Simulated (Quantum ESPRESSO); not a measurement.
**GdIn3: which magnetic order is lowest**

Wanted: the moments of GdIn3 and the energy of each order that was tried.

Program: Quantum ESPRESSO 7.5. Level of theory: PBE with U = 6 eV on Gd f (atomic projectors); plane waves with SSSP 1.3 efficiency PBE potentials, no spin-orbit coupling. Results are calculated unless marked as measured.

## (1) The starting structure

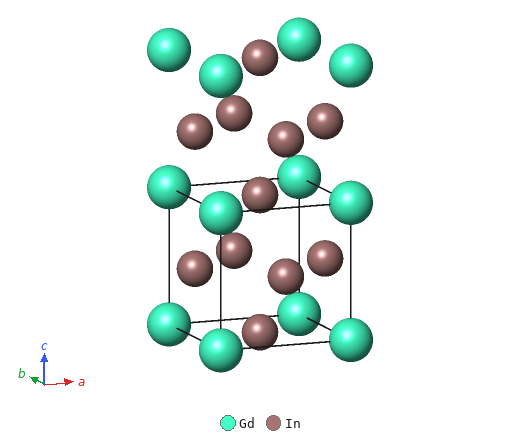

The starting structure, seen slightly off an axis (gadolinium teal, indium brown). 1×1×2 cells are drawn. Some periodic images of atoms are drawn too.

The cell comes from Materials Project 2023-11-01, a database of computed structures, and need not be the stable phase.

## (2) Start 1: ferro +

The signs are those of the starting moments on the seeded atoms, the atoms that are given a moment.

pw.in

```
&CONTROL
  calculation = 'scf'
  prefix = 'pwscf'
  outdir = './tmp'
  pseudo_dir = './pseudo'
  disk_io = 'nowf'
/
&SYSTEM
  ibrav = 0
  celldm(1) = 8
  nat = 4
  ntyp = 2
  ecutwfc = 50
  ecutrho = 400
  nbnd = 41
  occupations = 'smearing'
  smearing = 'fd'
  degauss = 0.00367493
  nspin = 2
  starting_magnetization(1) = 0.3889
  starting_magnetization(2) = 0
/
&ELECTRONS
  conv_thr = 8d-09
  electron_maxstep = 150
  mixing_beta = 0.3
/
ATOMIC_SPECIES
Gd    157.2500 Gd.paw.z_18.atompaw.wentzcovitch.v1.2.upf
In    114.8180 In.pbe-dn-rrkjus_psl.0.2.2.UPF
CELL_PARAMETERS alat
   1.0958853136559    0.0000000000000    0.0000000000000
   0.0000000000000    1.0958853136559    0.0000000000000
   0.0000000000000    0.0000000000000    1.0958853136559
ATOMIC_POSITIONS crystal
Gd      0.0000000000    0.0000000000    0.0000000000
In      0.5000000000    0.0000000000    0.5000000000
In      0.0000000000    0.5000000000    0.5000000000
In      0.5000000000    0.5000000000    0.0000000000
K_POINTS automatic
8 8 8 0 0 0
HUBBARD {atomic}
U Gd-4f 6.0000
```

Run with:

```sh
$ OMP_NUM_THREADS=1 mpirun -n 8 pw.x -nk 8 -in pw.in > pw.out
```

Log:

```text
Program PWSCF v.7.5 starts

     file Gd.paw.z_18.atompaw.wentzcovitch.v1.2.upf: wavefunction(s)  6S 0P 5D 0D 4F 0F renormalized
     file In.pbe-dn-rrkjus_psl.0.2.2.UPF: wavefunction(s)  5S renormalized
     Message from routine setup:
     using ibrav=0 with symmetry is DISCOURAGED, use correct ibrav instead

     K-points division:     npool     =       8
     Subspace diagonalization in iterative solution of the eigenvalue problem:

     G-vector sticks info
     --------------------
     sticks:   dense  smooth     PW     G-vecs:    dense   smooth      PW
     Sum        2449    1225    357                91047    32231    5185

     Using Slab Decomposition

     bravais-lattice index     =            0
     lattice parameter (alat)  =       8.0000  a.u.
     unit-cell volume          =     673.8532 (a.u.)^3
     number of atoms/cell      =            4
     number of atomic types    =            2
     number of electrons       =        57.00
     number of Kohn-Sham states=           41
     kinetic-energy cutoff     =      50.0000  Ry
     charge density cutoff     =     400.0000  Ry
     scf convergence threshold =      8.0E-09
     mixing beta               =       0.3000
     number of iterations used =            8  plain     mixing
     Exchange-correlation= PBE
                           (   1   4   3   4   0   0   0)
     Hubbard projectors: atomic
     Hubbard parameters of DFT+U (Dudarev formulation) in eV:
     U(Gd-4f) =  6.0000

     Internal variables: lda_plus_u =T, lda_plus_u_kind = 0

     Internal variables: orbital_resolved =F, hub_pot_fix =F, apply_U = F

     celldm(1)=   8.000000  celldm(2)=   0.000000  celldm(3)=   0.000000
     celldm(4)=   0.000000  celldm(5)=   0.000000  celldm(6)=   0.000000

     crystal axes: (cart. coord. in units of alat)
               a(1) = (   1.095885   0.000000   0.000000 )
               a(2) = (   0.000000   1.095885   0.000000 )
               a(3) = (   0.000000   0.000000   1.095885 )

     reciprocal axes: (cart. coord. in units 2 pi/alat)
               b(1) = (  0.912504  0.000000  0.000000 )
               b(2) = (  0.000000  0.912504  0.000000 )
               b(3) = (  0.000000  0.000000  0.912504 )

     PseudoPot. # 1 for Gd read from file:
     Gd.paw.z_18.atompaw.wentzcovitch.v1.2.upf
     Pseudo is Projector augmented-wave + core cor, Zval = 18.0
     Generated using ATOMPAW code
     Shape of augmentation charge: BESSEL
     Using radial grid of 1110 points,  8 beta functions with:
                l(1) =   0
                l(2) =   0
                l(3) =   1
                l(4) =   1
                l(5) =   2
                l(6) =   2
                l(7) =   3
                l(8) =   3
     Q(r) pseudized with 0 coefficients

     PseudoPot. # 2 for In read from file:
     In.pbe-dn-rrkjus_psl.0.2.2.UPF
     Pseudo is Ultrasoft + core correction, Zval = 13.0
     Generated using "atomic" code by A. Dal Corso  v.5.0.99 svn rev. 10869
     Using radial grid of 1241 points,  6 beta functions with:
                l(1) =   0
                l(2) =   0
                l(3) =   1
                l(4) =   1
                l(5) =   2
                l(6) =   2
     Q(r) pseudized with 0 coefficients

     atomic species   valence    mass     pseudopotential
     Gd               18.00   157.25000     Gd( 1.00)
     In               13.00   114.81800     In( 1.00)

     Starting magnetic structure
     atomic species   magnetization
     Gd              0.389
     In              0.000

     48 Sym. Ops., with inversion, found

   Cartesian axes

     site n.     atom                  positions (alat units)
         1        Gd     tau(   1) = (   0.0000000   0.0000000   0.0000000  )
         2        In     tau(   2) = (   0.5479427   0.0000000   0.5479427  )
         3        In     tau(   3) = (   0.0000000   0.5479427   0.5479427  )
         4        In     tau(   4) = (   0.5479427   0.5479427   0.0000000  )

     number of k points=    35  Fermi-Dirac smearing, width (Ry)=  0.0037
                       cart. coord. in units 2pi/alat
        k(    1) = (   0.0000000   0.0000000   0.0000000), wk =   0.0019531
        k(    2) = (   0.0000000   0.0000000   0.1140630), wk =   0.0117188
        k(    3) = (   0.0000000   0.0000000   0.2281261), wk =   0.0117188
        k(    4) = (   0.0000000   0.0000000   0.3421891), wk =   0.0117188
        k(    5) = (   0.0000000   0.0000000  -0.4562521), wk =   0.0058594
        [... 30 further k-points ...]

     Dense  grid:    91047 G-vectors     FFT dimensions: (  60,  60,  60)

     Smooth grid:    32231 G-vectors     FFT dimensions: (  40,  40,  40)

     Generating pointlists ...
     new r_m :   0.3196 (alat units)  2.5572 (a.u.) for type    1
     new r_m :   0.3196 (alat units)  2.5572 (a.u.) for type    2

     Initial potential from superposition of free atoms

     starting charge      56.9837, renormalised to      57.0000

     STARTING HUBBARD OCCUPATIONS:

     =================== HUBBARD OCCUPATIONS ===================
     ------------------------ ATOM    1 ------------------------
     Tr[ns(  1)] (up, down, total) =   7.00000  0.00000  7.00000
     Atomic magnetic moment for atom   1 =   7.00000
     [... lines left out ...]
     Number of occupied Hubbard levels =    7.0000

     Atomic wfc used for Hubbard projectors are NOT orthogonalized

     Starting wfcs are   59 randomized atomic wfcs
     Checking if some PAW data can be deallocated...

     Self-consistent Calculation

     iteration #  1     ecut=    50.00 Ry     beta= 0.30
     Davidson diagonalization with overlap
     ethr =  1.00E-02,  avg # of iterations =  4.1

     =================== HUBBARD OCCUPATIONS ===================
     ------------------------ ATOM    1 ------------------------
     Tr[ns(  1)] (up, down, total) =   7.00969  0.03393  7.04362
     Atomic magnetic moment for atom   1 =   6.97577
     [... lines left out ...]
     Number of occupied Hubbard levels =    7.0436

     Threshold (ethr) on eigenvalues was too large:
     Diagonalizing with lowered threshold

     Davidson diagonalization with overlap
     ethr =  5.28E-04,  avg # of iterations =  3.4

     total energy              =   -1118.50875559 Ry
     estimated scf accuracy    <       0.30810321 Ry

     total magnetization       =     7.49 Bohr mag/cell
     absolute magnetization    =     7.75 Bohr mag/cell

     iteration #  2     ecut=    50.00 Ry     beta= 0.30
     Davidson diagonalization with overlap
     ethr =  5.41E-04,  avg # of iterations =  2.3

     total energy              =   -1118.61545255 Ry
     estimated scf accuracy    <       0.13362585 Ry

     total magnetization       =     7.42 Bohr mag/cell
     absolute magnetization    =     7.64 Bohr mag/cell

     iteration #  3     ecut=    50.00 Ry     beta= 0.30
     Davidson diagonalization with overlap
     ethr =  2.34E-04,  avg # of iterations =  2.9

     total energy              =   -1118.64237898 Ry
     estimated scf accuracy    <       0.02263631 Ry

     total magnetization       =     7.30 Bohr mag/cell
     absolute magnetization    =     7.51 Bohr mag/cell

     [... further iterations left out ...]

     iteration #  8     ecut=    50.00 Ry     beta= 0.30
     Davidson diagonalization with overlap
     ethr =  1.17E-08,  avg # of iterations =  3.9

     total energy              =   -1118.64568378 Ry
     estimated scf accuracy    <       0.00000097 Ry

     total magnetization       =     7.17 Bohr mag/cell
     absolute magnetization    =     7.33 Bohr mag/cell

     iteration #  9     ecut=    50.00 Ry     beta= 0.30
     Davidson diagonalization with overlap
     ethr =  1.70E-09,  avg # of iterations =  2.7

     total energy              =   -1118.64568443 Ry
     estimated scf accuracy    <       0.00000035 Ry

     total magnetization       =     7.17 Bohr mag/cell
     absolute magnetization    =     7.33 Bohr mag/cell

     iteration # 10     ecut=    50.00 Ry     beta= 0.30
     Davidson diagonalization with overlap
     ethr =  6.14E-10,  avg # of iterations =  4.3

     total energy              =   -1118.64568506 Ry
     estimated scf accuracy    <       0.00000008 Ry

     total magnetization       =     7.16 Bohr mag/cell
     absolute magnetization    =     7.32 Bohr mag/cell

     iteration # 11     ecut=    50.00 Ry     beta= 0.30
     Davidson diagonalization with overlap
     ethr =  1.33E-10,  avg # of iterations =  3.3

     Magnetic moment per site  (integrated on atomic sphere of radius R)
     atom   1 (R=0.320)  charge= 16.0513  magn=  7.1373
     atom   2 (R=0.320)  charge= 11.8645  magn= -0.0149
     atom   3 (R=0.320)  charge= 11.8645  magn= -0.0149
     atom   4 (R=0.320)  charge= 11.8645  magn= -0.0149

     End of self-consistent calculation

     =================== HUBBARD OCCUPATIONS ===================
     ------------------------ ATOM    1 ------------------------
     Tr[ns(  1)] (up, down, total) =   7.01055  0.01846  7.02901
     Atomic magnetic moment for atom   1 =   6.99210
     [... lines left out ...]
     Number of occupied Hubbard levels =    7.0290

     [... lines left out ...]
     the Fermi energy is    12.2535 ev

!    total energy              =   -1118.64568511 Ry
     estimated scf accuracy    <          7.2E-09 Ry
     smearing contrib. (-TS)   =      -0.00097014 Ry
     internal energy E=F+TS    =   -1118.64471497 Ry

     The total energy is F=E-TS. E is the sum of the following terms:
     one-electron contribution =    -213.62121742 Ry
     hartree contribution      =     156.80829630 Ry
     xc contribution           =    -166.67256362 Ry
     ewald contribution        =    -429.59915853 Ry
     Hubbard energy            =       0.00172778 Ry
     one-center paw contrib.   =    -465.56179948 Ry

     total magnetization       =     7.16 Bohr mag/cell
     absolute magnetization    =     7.32 Bohr mag/cell

     convergence has been achieved in  11 iterations

=------------------------------------------------------------------------------=
   JOB DONE.
=------------------------------------------------------------------------------=
```

It took 4 min on 8 MPI ranks of Intel Xeon at 2.50GHz (Skylake/Cascade Lake), shared host; peak memory 2.2 GiB.

Spin moment in the atom's sphere by atom:

```tsv
atom	spin moment in the atom's sphere (μB)
Gd1	7.14
In2	-0.01
In3	-0.01
In4	-0.01
```

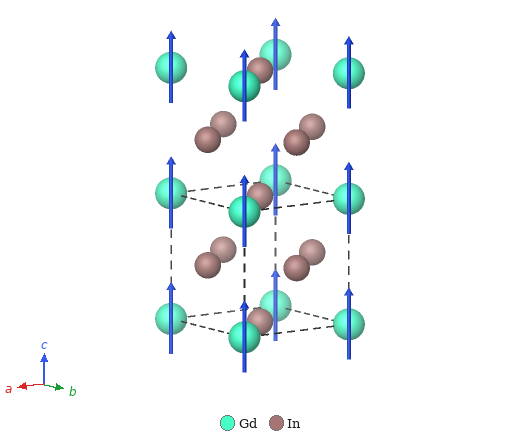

Spin moment in the atom's sphere as arrows, the longest 7.14 μB. Up and down stand for the sign. Arrows give size and sign along the axis of quantisation, drawn up and down the page. 1×1×2 cells are drawn. Some periodic images of atoms are drawn too.

Read from the output:

* smearing term TS: 0.01320 eV
* magnetization: 7.165 μB
* absolute magnetization: 7.324 μB
* final state: ferromagnetic

(Continued in part 2 of 2.)

[Logs and program files are shortened in this print: banners, set-up blocks, solver, clock and traceback lines can be left out without a mark of their own.]

[Logs are printed without paths, hosts, clocks, repeated set-up lines and the standing remarks that a program may print on its own settings, such as how far it seeks lower states.]

[Hosts, paths, dates, database ids (printed as entryN), source tags and the programs' standing remarks are cut or masked in the printed files.]

[Where a cell is said to come from a database of computed structures, the database is the Materials Project.]
